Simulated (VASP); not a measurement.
# The crystal structure of FeO

Wuestite (FeO) (space group Fm3̄m, No. 225); a = 4.185 Å. Cell and atoms were relaxed with LDA+U in VASP.

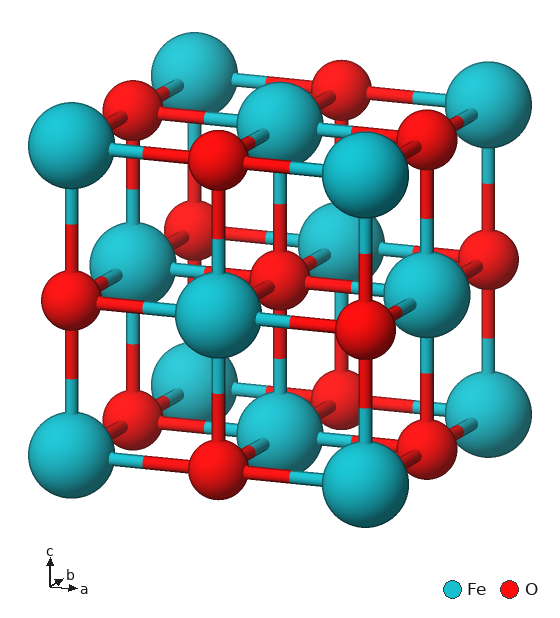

An atom on a face belongs half to this cell, one on an edge a quarter and one at a corner an eighth, since the neighbouring cells share it. That gives:

| element | place | drawn | share of each | atoms |
| --- | --- | --- | --- | --- |
| Fe | at a corner | 8 | 1/8 | 1 |
| Fe | on a face | 6 | 1/2 | 3 |
| O | on an edge | 12 | 1/4 | 3 |
| O | inside | 1 | 1 | 1 |

So the cell holds 4 Fe and 4 O, which is four formula units of FeO.

Its volume is 73.32 Å³ and the atoms in it weigh 287.38 u, so the density is 287.38 × 1.6605 / 73.32 = 6.51 g/cm³.

Cost of the run (VASP, cell relaxation, LDA+U, spin-polarised, FeO, 2 atoms, k-mesh 18×18×18, cutoff 520 eV): 4.1 min of wall time on 2 MPI ranks of AMD EPYC 7R43 (Zen 3), shared host.
